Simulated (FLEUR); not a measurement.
**Sn: 7 runs along one coordinate**

System: Sn (I4₁/amd, 2 atoms in the cell).
Method: Kohn-Sham DFT of a periodic cell, PBE, all-electron, no spin polarisation (FLEUR MaX-R8.1 (later development tree)).

The 7 runs differ only in the geometry, by an even scaling of the cell at fixed fractional positions. The structure derives from a Materials Project entry.

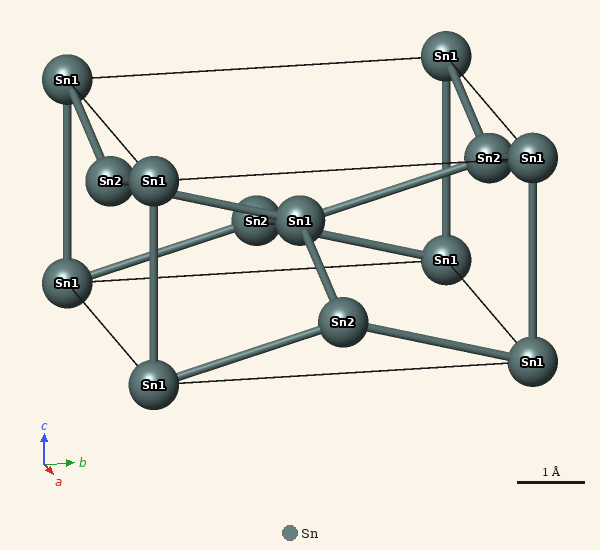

Figure 1. The structure of run 4 (ball-and-stick view of the cell 2 times as large as that of the calculation, set on its symmetry axes, seen slightly off an axis; atoms are numbered from 1 in the order of the input).

## Input of run 4
```
<?xml version="1.0" encoding="UTF-8" standalone="no"?>
<fleurInput fleurInputVersion="0.39">
   <comment>
      Sn                                                                                                  
   </comment>
   <calculationSetup>
      <cutoffs Kmax="3.8" Gmax="11.8" GmaxXC="11.8" numbands="0"/>
      <scfLoop itmax="60" minDistance="0.00001" maxIterBroyd="15" imix="Anderson" alpha="0.05" precondParam="0.0" spinf="2.0" sdNocoIR="T"/>
      <coreElectrons ctail="T" frcor="F" kcrel="0" coretail_lmax="0"/>
      <xcFunctional name="pbe" relativisticCorrections="F"/>
      <magnetism jspins="1"/>
      <soc l_soc="F" theta="0.0" phi="0.0" spav="F"/>
      <expertModes spex="0" secvar="F"/>
      <geometryOptimization l_f="T" forcealpha="1.0" forcemix="BFGS" epsdisp="0.0005" epsforce="0.0002"/>
      <ldaU l_linMix="F" mixParam="0.05" spinf="1.0"/>
   </calculationSetup>
   <cell>
      <bzIntegration valenceElectrons="44.0" mode="hist" fermiSmearingEnergy="0.00183747">
         <kPointListSelection listName="default-1"/>
         <!-- k-points included here -->
         <xi:include xmlns:xi="http://www.w3.org/2001/XInclude" href="kpts.xml"> </xi:include>
      </bzIntegration>
      <!-- symmetry operations included here -->
      <xi:include xmlns:xi="http://www.w3.org/2001/XInclude" href="sym.xml"> </xi:include>
      <bulkLattice scale="1.0">
         <bravaisMatrix>
            <row-1>   -5.5560602283737479     5.5560602283737479     3.0222427495490689</row-1>
            <row-2>    5.5560602283737479    -5.5560602283737479     3.0222427495490689</row-2>
            <row-3>    5.5560602283737479     5.5560602283737479    -3.0222427495490689</row-3>
         </bravaisMatrix>
      </bulkLattice>
   </cell>
   <atomSpecies>
      <species name="Tin (Sn)" element="Sn" atomicNumber="50">
         <mtSphere radius="2.59" gridPoints="879" logIncrement="0.015"/>
         <atomicCutoffs lmax="11" lnonsphr="8"/>
         <electronConfig flipSpins="F">
            <coreConfig>(1s1/2) (2s1/2) (2p1/2) (2p3/2) (3s1/2) (3p1/2) (3p3/2) (3d3/2) (3d5/2)</coreConfig>
            <valenceConfig>(4s1/2) (4p1/2) (4p3/2) (5s1/2) (4d3/2) (4d5/2) (5p1/2) (5p3/2)</valenceConfig>
            <stateOccupation state="(5p1/2)" spinUp="0.333333" spinDown="0.333333"/>
            <stateOccupation state="(5p3/2)" spinUp="0.666667" spinDown="0.666667"/>
         </electronConfig>
         <energyParameters s="5" p="5" d="4" f="4"/>
         <lo type="SCLO" l="0" n="4" eDeriv="0"/>
         <lo type="SCLO" l="1" n="4" eDeriv="0"/>
         <lo type="SCLO" l="1" n="4" eDeriv="1"/>
         <lo type="SCLO" l="2" n="4" eDeriv="2"/>
         <lo type="SCLO" l="3" n="4" eDeriv="2"/>
      </species>
   </atomSpecies>
   <atomGroups>
      <atomGroup species="Tin (Sn)">
         <relPos label="                   1">1.000/8.000 -1.000/8.000 -1.000/4.000</relPos>
         <relPos label="                   2">-1.000/8.000 1.000/8.000 1.000/4.000</relPos>
         <force calculate="T" relaxXYZ="TTT"/>
      </atomGroup>
   </atomGroups>
   <output dos="F" band="F" slice="F">
      <checks vchk="F" cdinf="F"/>
      <bandDOS minEnergy="-.5*Htr" maxEnergy="0.5*Htr" sigma="0.015" storeEVData="T"/>
      <vacuumDOS vacdos="F" integ="F" star="F" nstars="0" locx1="0.0" locy1="0.0" locx2="0.0" locy2="0.0" nstm="0" tworkf="0.0"/>
      <unfoldingBand unfoldBand="F" supercellX="1" supercellY="1" supercellZ="1"/>
      <plotting iplot="0" polar="F">
         <plot TwoD="T" vec1="  1.0  0.0  0.0" vec2="  0.0  1.0  0.0" vec3="  0.0  0.0  1.0" zero="  0.0  0.0  0.0" file="plot"/>
      </plotting>
      <chargeDensitySlicing numkpt="0" minEigenval="0.0" maxEigenval="0.0" nnne="0" pallst="F"/>
      <specialOutput eonly="F"/>
      <moessbauerParams electricFieldGradient="T" isomerShift="T" coreHyperfine="T" valenceHyperfine="T"/>
      <magneticCircularDichroism mcd="F" energyLo="-10.0" energyUp="0.0"/>
   </output>
  <!-- We include the file relax.xml here to enable relaxations (see documentation) -->
  <xi:include xmlns:xi="http://www.w3.org/2001/XInclude" href="relax.xml"> <xi:fallback/> </xi:include>
</fleurInput>
```

Command:
```bash
inpgen -f crystal.txt -profile fastHighL; fleur_MPI
```

Run 3 has the same physical settings and fractional positions; its lattice vectors (Å) are:
```
  -2.920407    2.920407    1.588568
   2.920407   -2.920407    1.588568
   2.920407    2.920407   -1.588568
```

## Results, with one run withheld

```tsv
run	volume per atom (Å³)	free energy per atom, from the lowest run given (meV)
1	25.991	36.61
2	26.544	20.89
3	27.097	?
4	27.650	3.05
5	28.203	0.00
6	28.756	0.27
7	29.309	3.56
```

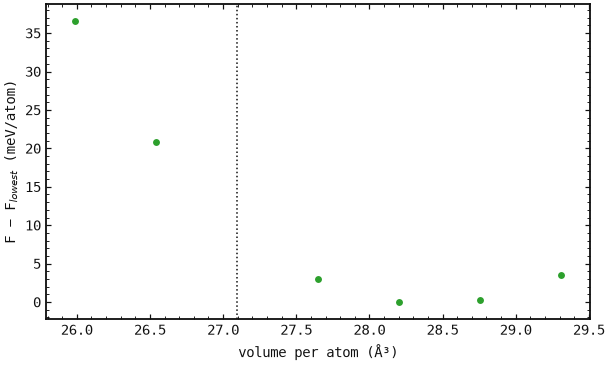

Figure 2. Free energy per atom of the runs given; the dotted line marks run 3.

Estimate the energy of run 3 from the others.

A cubic polynomial in V^(−2/3) (the Birch–Murnaghan form), fitted to the 6 runs given, misses them by at most 0.01 meV per atom. With x = V^(−2/3) − 0.10923 Å⁻², it reads F = 2.6267 + 3116.3 x + 8.4177e+05 x² + 2.9795e+06 x³ (meV per atom). At run 3 it gives 9.87 meV per atom, and the run itself gives 9.90. The fit has its minimum at 28.427 Å³ per atom, where V d²F/dV² gives 47.6 GPa. Cell shape and fractional positions are held, so this is the stiffness under even scaling; the relaxed bulk modulus wasn't computed.

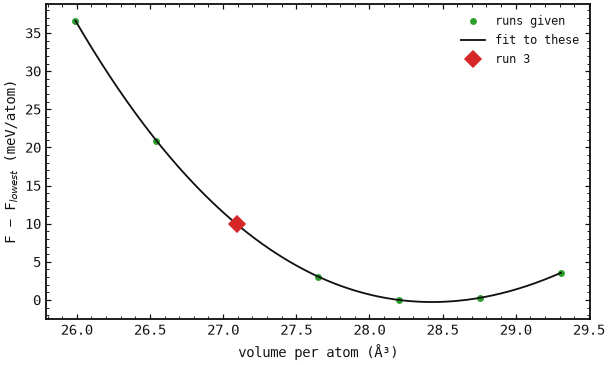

Figure 3. The fit and the withheld run.

## Output (run 3)
```
Welcome to FLEUR        (www.flapw.de)
      MaX-Release 8.1          (www.max-centre.eu)

 ========== k-point set info ==========
 Selected k-point list: default-1
 k-point list type: mesh
 9 x 9 x 9
 Number of k points: 75

 ------------Calculation Setup---------------------------
 Number of MPI-tasks      :            1
 Number of PE/node        :            1
 Number of OMP-threads    :            1
 Most efficient MPI parallelization for:
           1           3           5          15          25          75
 Additional eigenvalue parallelization possible
 Number of basis functions:          426
 Approximate size of matrices (H+S) per k-point:         0.003 GB
 --------------------------------------------------------

 Iteration:     1   Distance:       4.59429712 me/bohr^3

 Iteration:     2   Distance:       4.30218492 me/bohr^3

 Iteration:     3   Distance:       1.57695299 me/bohr^3

 Iteration:     4   Distance:       0.15192600 me/bohr^3

 Iteration:     5   Distance:       0.12643018 me/bohr^3

 Iteration:     6   Distance:       0.01636537 me/bohr^3

 Iteration:     7   Distance:       0.00698668 me/bohr^3

 Iteration:     8   Distance:       0.00231915 me/bohr^3

 Iteration:     9   Distance:       0.00013777 me/bohr^3

 Iteration:    10   Distance:       0.00012559 me/bohr^3

 Iteration:    11   Distance:       0.00001952 me/bohr^3

 Iteration:    12   Distance:       0.00000263 me/bohr^3

 ********************************************************************
 Run finished successfully
 Stop message:
   all done
 ********************************************************************
```

Wall time of the runs with 2 atoms in the input: PBE equation of state (6 runs), 45 to 53 s each; PBE single point, 93 s. They ran on one thread of Arm Neoverse V2. Each time covers all that its run computed. The hosts were shared with other jobs, which can slow a run.
